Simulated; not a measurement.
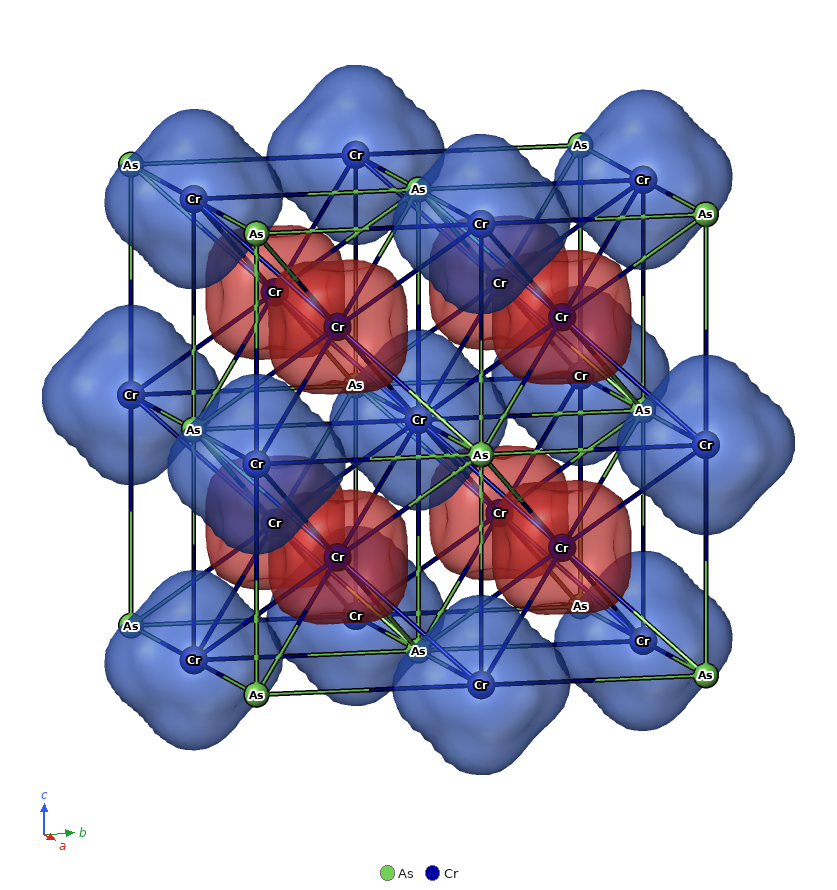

The picture shows: Cr$_{3}$As. Isosurfaces of the spin density (up minus down) at +0.05 (red) and −0.05 e/Å³ (blue), seen slightly off an axis. Sticks mark near contacts.

Space group Fm-3m; a structure from a database of computed crystals, not necessarily the ambient phase; computed pressure about 19 GPa in this cell; the SCF solution may not be the lowest one; the program warned that another magnetic order may lie lower; spin-polarised.

These are results of an electronic-structure code Kohn-Sham DFT of a periodic cell, PBE, built-in PAW, not measurements.

In a PAW calculation such maps are meaningful between the atoms, not at the nuclei.

**Which atoms carry the moments, and with what signs?**

The spin density sits on Cr: +0.6 μB (×8) and −1.0 μB (×4) in one cell of 16 atoms. The cell of the calculation (4 atoms) carries 0.3 μB of net spin moment.

Run time: the PBE single point behind this (4 atoms in its input) took 17 s of wall time on 2 threads of Arm Neoverse V1, with a peak memory of 0.44 GiB. The host was shared, and the program was a development build.
